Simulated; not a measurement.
# CrCl3: parallel and opposed starts, part 2 of 2

A self-consistent run ends on one state, which hangs on the start. Several orders of CrCl3 are therefore started and their energies compared.

Plane-wave spin-polarised DFT; first run at PBEsol with U = 3.5 eV on Cr d; each input names its own settings.

So far, largest site moment (μB): step 2 (order 1, typed as ferro ++) 2.82; step 3 (start 2: antiferro +−) 2.79.

### Step 4. Run 3 (antiferro q=(0,1/2,1/2) +−−+)

Level of this step: PBEsol with U = 3.5 eV on Cr d; plane-wave spin-polarised DFT, collinear, default PAW files, self-consistent single point.

Wavevectors q are in fractions of the reciprocal vectors of the first cell as typed.

To compare like with like, the orbital state of the lowest run so far is carried over.

The cell is doubled to 16 atoms to hold this order.

input.yaml reads:

```yaml
crystal:
  lattice:
    - [2.9980550308, 1.7309278791, 5.9617363935]
    - [-5.9961100616, 3.4618557582, 11.923472787]
    - [-2.9980550308, -1.7309278791, 11.923472787]
  atoms:
    - { symbol: Cr, position: [0.33346941, 0.0, 0.33346941], spin: 3.0 }
    - { symbol: Cr, position: [0.33346941, 0.5, 0.33346941], spin: -3.0 }
    - { symbol: Cr, position: [0.66653059, 0.0, 0.66653059], spin: -3.0 }
    - { symbol: Cr, position: [0.66653059, 0.5, 0.66653059], spin: 3.0 }
    - { symbol: Cl, position: [0.7189922, 0.82186062, 0.43065408] }
    - { symbol: Cl, position: [0.7189922, 0.32186062, 0.43065408] }
    - { symbol: Cl, position: [0.92562468, 0.14416906, 0.2810078] }
    - { symbol: Cl, position: [0.92562468, 0.64416906, 0.2810078] }
    - { symbol: Cl, position: [0.07437532, 0.85583094, 0.7189922] }
    - { symbol: Cl, position: [0.07437532, 0.35583094, 0.7189922] }
    - { symbol: Cl, position: [0.56934592, 0.67769156, 0.92562468] }
    - { symbol: Cl, position: [0.56934592, 0.17769156, 0.92562468] }
    - { symbol: Cl, position: [0.2810078, 0.17813938, 0.56934592] }
    - { symbol: Cl, position: [0.2810078, 0.67813938, 0.56934592] }
    - { symbol: Cl, position: [0.43065408, 0.32230844, 0.07437532] }
    - { symbol: Cl, position: [0.43065408, 0.82230844, 0.07437532] }
magnetization:
  spin_polarized: true
kpoints:
  mp_grid: { grid: [6, 3, 6] }
hamiltonian:
  xc: pbesol
  hubbard:
    occupation_matrices:
      a0_more:
        matrix:
          - [0.9876, 0.0, 0.0, 0.0, 0.0]
          - [0.0, 0.6132, 0.0, 0.2643, -0.0004]
          - [0.0, 0.0, 0.6132, -0.0004, -0.2643]
          - [0.0, 0.2643, -0.0004, 0.8028, 0.0]
          - [0.0, -0.0004, -0.2643, 0.0, 0.8028]
      a0_less:
        matrix:
          - [0.0663, 0.0, 0.0, 0.0, 0.0]
          - [0.0, 0.1813, 0.0, -0.0781, 0.0001]
          - [0.0, 0.0, 0.1813, 0.0001, 0.0781]
          - [0.0, -0.0781, 0.0001, 0.1285, 0.0]
          - [0.0, 0.0001, 0.0781, 0.0, 0.1285]
      a1_more:
        matrix:
          - [0.9876, 0.0, 0.0, 0.0, 0.0]
          - [0.0, 0.6132, 0.0, 0.2643, -0.0004]
          - [0.0, 0.0, 0.6132, -0.0004, -0.2643]
          - [0.0, 0.2643, -0.0004, 0.8028, 0.0]
          - [0.0, -0.0004, -0.2643, 0.0, 0.8028]
      a1_less:
        matrix:
          - [0.0663, 0.0, 0.0, 0.0, 0.0]
          - [0.0, 0.1813, 0.0, -0.0781, 0.0001]
          - [0.0, 0.0, 0.1813, 0.0001, 0.0781]
          - [0.0, -0.0781, 0.0001, 0.1285, 0.0]
          - [0.0, 0.0001, 0.0781, 0.0, 0.1285]
    sites:
      - { site: 0, l: d, u_eff: 3.5, starting_ns: [{ spin: up, occupation_matrix: a0_more }, { spin: down, occupation_matrix: a0_less }] }
      - { site: 1, l: d, u_eff: 3.5, starting_ns: [{ spin: up, occupation_matrix: a0_less }, { spin: down, occupation_matrix: a0_more }] }
      - { site: 2, l: d, u_eff: 3.5, starting_ns: [{ spin: up, occupation_matrix: a1_less }, { spin: down, occupation_matrix: a1_more }] }
      - { site: 3, l: d, u_eff: 3.5, starting_ns: [{ spin: up, occupation_matrix: a1_more }, { spin: down, occupation_matrix: a1_less }] }
    projectors: ortho-atomic
scf:
  occupations: { method: fermi_dirac, width: 0.1 }
  lower_state_search: "off"
checkpoint:
  write: ground.run
  compress: false
  write_wavefunctions: false
  write_every: 100000
```

Started as:

```
dft run input.yaml --threads 8 --pin off --max-ram 15360MiB --backend cpu --events-out ev --progress --plain --runs-dir out
```

Numbers of over 12 decimals in the logs are rounded to 6 here.

The log of the run:

```text
[...]
Crystal: 16 atoms, lattice volume = 371.255 Å³
Basis set: ecut = 420 eV, 7217 PW (Γ)
Bands: 92, of which v1, the nominal top of the filled ones, is band 70 counted from 1 (69 counted from 0)
Symmetry: 2 space group operations
[...]
k-points: 56 of 108
[...]
Starting moments: Σ|m| = 12 μB on 4 of 16 sites
[...]
Free energy (F): -26136.083622 eV
[...]
Internal energy: -26136.083588 eV  (E = F + TS)
E sigma→0 (E₀):  -26136.083605 eV
Entropy (-TS):   -0.000034 eV (-0.002 meV/atom)
Fermi energy:    4.039040 eV
[...]
--- Specified on-site occupations, and those of the state reported ---
  electrons in the specified blocks: 18.0220 specified, 18.0199 found
[...]
Occupation matrices written to <dir>
[key lines of the parts left out:]
SCF converged after 15 iterations
Magnetization: 0.0000 μB (70.0000 up, 70.0000 down)
```

Run time: 55 s. Hardware: 8 threads of Arm Neoverse N1, shared host; peak memory 4 GiB.

Site moment by atom:

| atom | site moment (μB) |
| --- | --- |
| Cr1 | 2.81 |
| Cr2 | -2.81 |
| Cr3 | -2.81 |
| Cr4 | 2.81 |
| Cl5 | -0.06 |
| Cl6 | 0.06 |
| Cl7 | 0.00 |
| Cl8 | 0.00 |
| Cl9 | 0.00 |
| Cl10 | 0.00 |
| Cl11 | 0.06 |
| Cl12 | -0.06 |
| Cl13 | 0.06 |
| Cl14 | -0.06 |
| Cl15 | -0.06 |
| Cl16 | 0.06 |

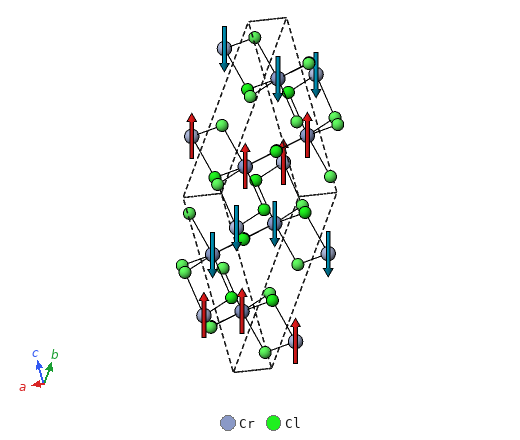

Site moment as arrows, the longest 2.81 μB. Up and down stand for the sign. Arrows give size and sign along the axis of quantisation, drawn up and down the page. The two directions have two colours. Some periodic images of atoms are drawn too.

The run ends antiferromagnetic, with moments up to 2.81 μB, 2.44 meV an atom above the first run in free energy.

### Step 5. Order 4, typed as antiferro q=(1/2,1/2,1/2) +−+−

A self-consistent run from these starting moments shows which magnetic state they lead to.

The shells start from the occupation matrices of the lowest run so far, in the hope that the orders share one orbital state.

This order needs a doubled cell of 16 atoms.

This run holds the same structure in another cell (a 6.894 → 13.788 Å, b 13.788 → 12.416 Å, α 25.8 → 27.9°, β 46.3 → 25.8°, γ 51.6 → 25.8°).

input.yaml reads:

```yaml
crystal:
  lattice:
    - [5.9961100616, 3.4618557582, 11.923472787]
    - [0.0, 3.4618557582, 11.923472787]
    - [2.9980550308, -1.7309278791, 11.923472787]
  atoms:
    - { symbol: Cr, position: [0.833265295, 0.33346941, 0.33346941], spin: 3.0 }
    - { symbol: Cr, position: [0.333265295, 0.33346941, 0.33346941], spin: -3.0 }
    - { symbol: Cr, position: [0.666734705, 0.66653059, 0.66653059], spin: 3.0 }
    - { symbol: Cr, position: [0.166734705, 0.66653059, 0.66653059], spin: -3.0 }
    - { symbol: Cl, position: [0.1069814, 0.07437532, 0.43065408] }
    - { symbol: Cl, position: [0.6069814, 0.07437532, 0.43065408] }
    - { symbol: Cl, position: [0.03763548, 0.56934592, 0.2810078] }
    - { symbol: Cl, position: [0.53763548, 0.56934592, 0.2810078] }
    - { symbol: Cl, position: [0.46236452, 0.43065408, 0.7189922] }
    - { symbol: Cl, position: [0.96236452, 0.43065408, 0.7189922] }
    - { symbol: Cl, position: [0.68135672, 0.2810078, 0.92562468] }
    - { symbol: Cl, position: [0.18135672, 0.2810078, 0.92562468] }
    - { symbol: Cl, position: [0.3930186, 0.92562468, 0.56934592] }
    - { symbol: Cl, position: [0.8930186, 0.92562468, 0.56934592] }
    - { symbol: Cl, position: [0.81864328, 0.7189922, 0.07437532] }
    - { symbol: Cl, position: [0.31864328, 0.7189922, 0.07437532] }
magnetization:
  spin_polarized: true
kpoints:
  mp_grid: { grid: [3, 6, 6] }
hamiltonian:
  xc: pbesol
  hubbard:
    occupation_matrices:
      a0_more:
        matrix:
          - [0.9876, 0.0, 0.0, 0.0, 0.0]
          - [0.0, 0.6132, 0.0, 0.2643, -0.0004]
          - [0.0, 0.0, 0.6132, -0.0004, -0.2643]
          - [0.0, 0.2643, -0.0004, 0.8028, 0.0]
          - [0.0, -0.0004, -0.2643, 0.0, 0.8028]
      a0_less:
        matrix:
          - [0.0663, 0.0, 0.0, 0.0, 0.0]
          - [0.0, 0.1813, 0.0, -0.0781, 0.0001]
          - [0.0, 0.0, 0.1813, 0.0001, 0.0781]
          - [0.0, -0.0781, 0.0001, 0.1285, 0.0]
          - [0.0, 0.0001, 0.0781, 0.0, 0.1285]
      a1_more:
        matrix:
          - [0.9876, 0.0, 0.0, 0.0, 0.0]
          - [0.0, 0.6132, 0.0, 0.2643, -0.0004]
          - [0.0, 0.0, 0.6132, -0.0004, -0.2643]
          - [0.0, 0.2643, -0.0004, 0.8028, 0.0]
          - [0.0, -0.0004, -0.2643, 0.0, 0.8028]
      a1_less:
        matrix:
          - [0.0663, 0.0, 0.0, 0.0, 0.0]
          - [0.0, 0.1813, 0.0, -0.0781, 0.0001]
          - [0.0, 0.0, 0.1813, 0.0001, 0.0781]
          - [0.0, -0.0781, 0.0001, 0.1285, 0.0]
          - [0.0, 0.0001, 0.0781, 0.0, 0.1285]
    sites:
      - { site: 0, l: d, u_eff: 3.5, starting_ns: [{ spin: up, occupation_matrix: a0_more }, { spin: down, occupation_matrix: a0_less }] }
      - { site: 1, l: d, u_eff: 3.5, starting_ns: [{ spin: up, occupation_matrix: a0_less }, { spin: down, occupation_matrix: a0_more }] }
      - { site: 2, l: d, u_eff: 3.5, starting_ns: [{ spin: up, occupation_matrix: a1_more }, { spin: down, occupation_matrix: a1_less }] }
      - { site: 3, l: d, u_eff: 3.5, starting_ns: [{ spin: up, occupation_matrix: a1_less }, { spin: down, occupation_matrix: a1_more }] }
    projectors: ortho-atomic
scf:
  occupations: { method: fermi_dirac, width: 0.1 }
  lower_state_search: "off"
checkpoint:
  write: ground.run
  compress: false
  write_wavefunctions: false
  write_every: 100000
```

The log of the run:

```text
[...]
Crystal: 16 atoms, lattice volume = 371.255 Å³
Basis set: ecut = 420 eV, 7203 PW (Γ)
Bands: 92, of which v1, the nominal top of the filled ones, is band 70 counted from 1 (69 counted from 0)
Symmetry: 6 space group operations
[...]
k-points: 20 of 108
[...]
Starting moments: Σ|m| = 12 μB on 4 of 16 sites
[...]
Free energy (F): -26136.027940 eV
[...]
Internal energy: -26136.027906 eV  (E = F + TS)
E sigma→0 (E₀):  -26136.027923 eV
Entropy (-TS):   -0.000034 eV (-0.002 meV/atom)
Fermi energy:    4.032860 eV
[...]
--- Specified on-site occupations, and those of the state reported ---
  electrons in the specified blocks: 18.0220 specified, 18.0231 found
[...]
Occupation matrices written to <dir>
[key lines of the parts left out:]
SCF converged after 15 iterations
Magnetization: 0.0000 μB (70.0000 up, 70.0000 down)
```

It took 25 s on 8 threads; peak memory 2.8 GiB; 3.1 min of CPU time.

The run ends antiferromagnetic, with moments up to 2.79 μB, 5.92 meV an atom above the first run in free energy.

### Step 6. Run 5 (antiferro q=(0,0,1/2) +−−+)

To compare like with like, the orbital state of the lowest run so far is carried over.

The cell is doubled to 16 atoms to hold this order.

This run holds the same structure in another cell (a 13.788 → 6.894 Å, b 12.416 → 6.894 Å, c 12.416 → 13.788 Å, α 27.9 → 51.6°, β 25.8 → 51.6°, γ 25.8 → 51.6°).

input.yaml reads:

```yaml
crystal:
  lattice:
    - [2.9980550308, 1.7309278791, 5.9617363935]
    - [-2.9980550308, 1.7309278791, 5.9617363935]
    - [0.0, -6.9237115164, 11.923472787]
  atoms:
    - { symbol: Cr, position: [0.33346941, 0.33346941, 0.166734705], spin: 3.0 }
    - { symbol: Cr, position: [0.33346941, 0.33346941, 0.666734705], spin: -3.0 }
    - { symbol: Cr, position: [0.66653059, 0.66653059, 0.333265295], spin: -3.0 }
    - { symbol: Cr, position: [0.66653059, 0.66653059, 0.833265295], spin: 3.0 }
    - { symbol: Cl, position: [0.7189922, 0.07437532, 0.21532704] }
    - { symbol: Cl, position: [0.7189922, 0.07437532, 0.71532704] }
    - { symbol: Cl, position: [0.92562468, 0.56934592, 0.1405039] }
    - { symbol: Cl, position: [0.92562468, 0.56934592, 0.6405039] }
    - { symbol: Cl, position: [0.07437532, 0.43065408, 0.3594961] }
    - { symbol: Cl, position: [0.07437532, 0.43065408, 0.8594961] }
    - { symbol: Cl, position: [0.56934592, 0.2810078, 0.46281234] }
    - { symbol: Cl, position: [0.56934592, 0.2810078, 0.96281234] }
    - { symbol: Cl, position: [0.2810078, 0.92562468, 0.28467296] }
    - { symbol: Cl, position: [0.2810078, 0.92562468, 0.78467296] }
    - { symbol: Cl, position: [0.43065408, 0.7189922, 0.03718766] }
    - { symbol: Cl, position: [0.43065408, 0.7189922, 0.53718766] }
magnetization:
  spin_polarized: true
kpoints:
  mp_grid: { grid: [6, 6, 3] }
hamiltonian:
  xc: pbesol
  hubbard:
    occupation_matrices:
      a0_more:
        matrix:
          - [0.9876, 0.0, 0.0, 0.0, 0.0]
          - [0.0, 0.6132, 0.0, 0.2643, -0.0004]
          - [0.0, 0.0, 0.6132, -0.0004, -0.2643]
          - [0.0, 0.2643, -0.0004, 0.8028, 0.0]
          - [0.0, -0.0004, -0.2643, 0.0, 0.8028]
      a0_less:
        matrix:
          - [0.0663, 0.0, 0.0, 0.0, 0.0]
          - [0.0, 0.1813, 0.0, -0.0781, 0.0001]
          - [0.0, 0.0, 0.1813, 0.0001, 0.0781]
          - [0.0, -0.0781, 0.0001, 0.1285, 0.0]
          - [0.0, 0.0001, 0.0781, 0.0, 0.1285]
      a1_more:
        matrix:
          - [0.9876, 0.0, 0.0, 0.0, 0.0]
          - [0.0, 0.6132, 0.0, 0.2643, -0.0004]
          - [0.0, 0.0, 0.6132, -0.0004, -0.2643]
          - [0.0, 0.2643, -0.0004, 0.8028, 0.0]
          - [0.0, -0.0004, -0.2643, 0.0, 0.8028]
      a1_less:
        matrix:
          - [0.0663, 0.0, 0.0, 0.0, 0.0]
          - [0.0, 0.1813, 0.0, -0.0781, 0.0001]
          - [0.0, 0.0, 0.1813, 0.0001, 0.0781]
          - [0.0, -0.0781, 0.0001, 0.1285, 0.0]
          - [0.0, 0.0001, 0.0781, 0.0, 0.1285]
    sites:
      - { site: 0, l: d, u_eff: 3.5, starting_ns: [{ spin: up, occupation_matrix: a0_more }, { spin: down, occupation_matrix: a0_less }] }
      - { site: 1, l: d, u_eff: 3.5, starting_ns: [{ spin: up, occupation_matrix: a0_less }, { spin: down, occupation_matrix: a0_more }] }
      - { site: 2, l: d, u_eff: 3.5, starting_ns: [{ spin: up, occupation_matrix: a1_less }, { spin: down, occupation_matrix: a1_more }] }
      - { site: 3, l: d, u_eff: 3.5, starting_ns: [{ spin: up, occupation_matrix: a1_more }, { spin: down, occupation_matrix: a1_less }] }
    projectors: ortho-atomic
scf:
  occupations: { method: fermi_dirac, width: 0.1 }
  lower_state_search: "off"
checkpoint:
  write: ground.run
  compress: false
  write_wavefunctions: false
  write_every: 100000
```

The log of the run:

```text
[...]
Crystal: 16 atoms, lattice volume = 371.255 Å³
Basis set: ecut = 420 eV, 7251 PW (Γ)
Bands: 92, of which v1, the nominal top of the filled ones, is band 70 counted from 1 (69 counted from 0)
Symmetry: 2 space group operations
[...]
k-points: 56 of 108
[...]
Starting moments: Σ|m| = 12 μB on 4 of 16 sites
[...]
Free energy (F): -26136.051198 eV
[...]
Internal energy: -26136.051160 eV  (E = F + TS)
E sigma→0 (E₀):  -26136.051179 eV
Entropy (-TS):   -0.000039 eV (-0.002 meV/atom)
Fermi energy:    4.042479 eV
[...]
--- Specified on-site occupations, and those of the state reported ---
  electrons in the specified blocks: 18.0220 specified, 18.0204 found
[...]
Occupation matrices written to <dir>
[key lines of the parts left out:]
SCF converged after 15 iterations
Magnetization: 0.0000 μB (70.0000 up, 70.0000 down)
```

Wall time 46 s (8 threads); peak memory 3.9 GiB; 6 min of CPU time.

The run ends antiferromagnetic, with moments up to 2.80 μB, 4.47 meV an atom above the first run in free energy.

### Step 7. Run 6 (antiferro q=(0,0,1/2) +−+−)

The shells start from the occupation matrices of the lowest run so far, in the hope that the orders share one orbital state.

This order needs a doubled cell of 16 atoms.

input.yaml: that of step 6 with these lines changed.

```diff
@@ -8,4 +8,4 @@
     - { symbol: Cr, position: [0.33346941, 0.33346941, 0.666734705], spin: -3.0 }
-    - { symbol: Cr, position: [0.66653059, 0.66653059, 0.333265295], spin: -3.0 }
-    - { symbol: Cr, position: [0.66653059, 0.66653059, 0.833265295], spin: 3.0 }
+    - { symbol: Cr, position: [0.66653059, 0.66653059, 0.333265295], spin: 3.0 }
+    - { symbol: Cr, position: [0.66653059, 0.66653059, 0.833265295], spin: -3.0 }
     - { symbol: Cl, position: [0.7189922, 0.07437532, 0.21532704] }
@@ -61,4 +61,4 @@
       - { site: 1, l: d, u_eff: 3.5, starting_ns: [{ spin: up, occupation_matrix: a0_less }, { spin: down, occupation_matrix: a0_more }] }
-      - { site: 2, l: d, u_eff: 3.5, starting_ns: [{ spin: up, occupation_matrix: a1_less }, { spin: down, occupation_matrix: a1_more }] }
-      - { site: 3, l: d, u_eff: 3.5, starting_ns: [{ spin: up, occupation_matrix: a1_more }, { spin: down, occupation_matrix: a1_less }] }
+      - { site: 2, l: d, u_eff: 3.5, starting_ns: [{ spin: up, occupation_matrix: a1_more }, { spin: down, occupation_matrix: a1_less }] }
+      - { site: 3, l: d, u_eff: 3.5, starting_ns: [{ spin: up, occupation_matrix: a1_less }, { spin: down, occupation_matrix: a1_more }] }
     projectors: ortho-atomic
```

The log of the run:

```text
[...]
Crystal: 16 atoms, lattice volume = 371.255 Å³
Basis set: ecut = 420 eV, 7251 PW (Γ)
Bands: 92, of which v1, the nominal top of the filled ones, is band 70 counted from 1 (69 counted from 0)
Symmetry: 2 space group operations
[...]
k-points: 56 of 108
[...]
Starting moments: Σ|m| = 12 μB on 4 of 16 sites
[...]
Free energy (F): -26136.084056 eV
[...]
Internal energy: -26136.084021 eV  (E = F + TS)
E sigma→0 (E₀):  -26136.084039 eV
Entropy (-TS):   -0.000034 eV (-0.002 meV/atom)
Fermi energy:    4.041761 eV
[...]
--- Specified on-site occupations, and those of the state reported ---
  electrons in the specified blocks: 18.0220 specified, 18.0202 found
[...]
Occupation matrices written to <dir>
[key lines of the parts left out:]
SCF converged after 15 iterations
Magnetization: 0.0000 μB (70.0000 up, 70.0000 down)
```

The job ended after 48 s (8 threads; peak memory 3.9 GiB).

The run ends antiferromagnetic, with moments up to 2.81 μB, 2.41 meV an atom above the first run in free energy.

### Step 8. Energies of the orders

Lowest of the starts tried; no proof of the ground state. Ranking, by row:

| typed order | final state | order kept | energy over the lowest (meV an atom) | energy (meV a magnetic atom) | largest moment (μB) | net moment (μB a cell) | atoms |
| --- | --- | --- | --- | --- | --- | --- | --- |
| ferro ++ | ferromagnetic | yes | 0 | 0 | 2.822 | 6 | 8 |
| antiferro q=(0,0,1/2) +-+- | antiferromagnetic | yes | 2.414 | 9.654 | 2.808 | 0 | 16 |
| antiferro q=(0,1/2,1/2) +--+ | antiferromagnetic | yes | 2.441 | 9.763 | 2.807 | 0 | 16 |
| antiferro q=(0,0,1/2) +--+ | antiferromagnetic | yes | 4.467 | 17.87 | 2.797 | 0 | 16 |
| antiferro +- | antiferromagnetic | yes | 5.874 | 23.5 | 2.788 | 0 | 8 |
| antiferro q=(1/2,1/2,1/2) +-+- | antiferromagnetic | yes | 5.921 | 23.68 | 2.788 | 0 | 16 |

### Step 9. Do the couplings give these energies?

Couplings from a run on the lowest state (constrained moments), the nearest shells, then any above a tenth of the largest J:

| pair | distance (Å) | mean J (meV) | range within the shell (meV) |
| --- | --- | --- | --- |
| Cr–Cr | 3.46 | 4.56 | 0 |
| Cr–Cr | 5.96 | 0.0192 | 0 |
| Cr–Cr | 6.00 | 0.200 | 0 |
| Cr–Cr | 6.89 | 0.0407 | 0.0060 |
| Cr–Cr | 6.92 | -0.0544 | 0 |
| Cr–Cr | 8.45 | -0.00395 | 0.0083 |
| Cr–Cr | 9.14 | 2.2e-4 | 0 |
| Cr–Cr | 9.16 | -0.00192 | 0 |

With E = −Σ J e·e over ordered pairs, summed pair by pair out to 11.93 Å, the orders cost (meV a magnetic atom):

| typed order | self-consistent | from the couplings |
| --- | --- | --- |
| ferro ++ | 0.0 | 0.0 |
| antiferro q=(0,0,1/2) +-+- | 9.7 | 10.7 |
| antiferro q=(0,1/2,1/2) +--+ | 9.8 | 10.8 |
| antiferro q=(0,0,1/2) +--+ | 17.9 | 20.1 |
| antiferro +- | 23.5 | 27.3 |
| antiferro q=(1/2,1/2,1/2) +-+- | 23.7 | 27.5 |

### Step 10. Summary of results

```json
{
 "lowest state found": "ferromagnetic (typed ferro ++)",
 "largest site moment in that state": "2.82 μB",
 "net moment a cell in that state": "6 μB",
 "next state": "antiferromagnetic, 9.65 meV a magnetic atom higher"
}
```

In words: Of the runs that finished, the ferromagnetic state from the start «ferro ++» lies lowest, with moments up to 2.82 μB, 9.7 meV a magnetic atom below the next, an antiferromagnetic state. The moments on Cr change by no more than 2 % between the orders, so they keep their size. The couplings rank the orders as the self-consistent runs do; the largest miss is 3.78 meV, on an order at 23.7 meV.

Caveats: Only 6 distinct end states were reached, which is no proof of the ground state: further patterns and wavevectors are not in the ranking. The cell is a computed entry of a database, at its computed volume; whether it is the phase that this substance takes at low temperature was not checked, so the results belong to this structure alone.

[Logs and program files are shortened in this print: banners, set-up blocks, solver, clock and traceback lines can be left out without a mark of their own.]

[Logs are printed without paths, hosts, clocks, repeated set-up lines and the standing remarks that a program may print on its own settings, such as how far it seeks lower states.]

[Hosts, paths, dates, database ids (printed as entryN), source tags and the programs' standing remarks are cut or masked in the printed files.]

[Where a cell is said to come from a database of computed structures, the database is the Materials Project.]
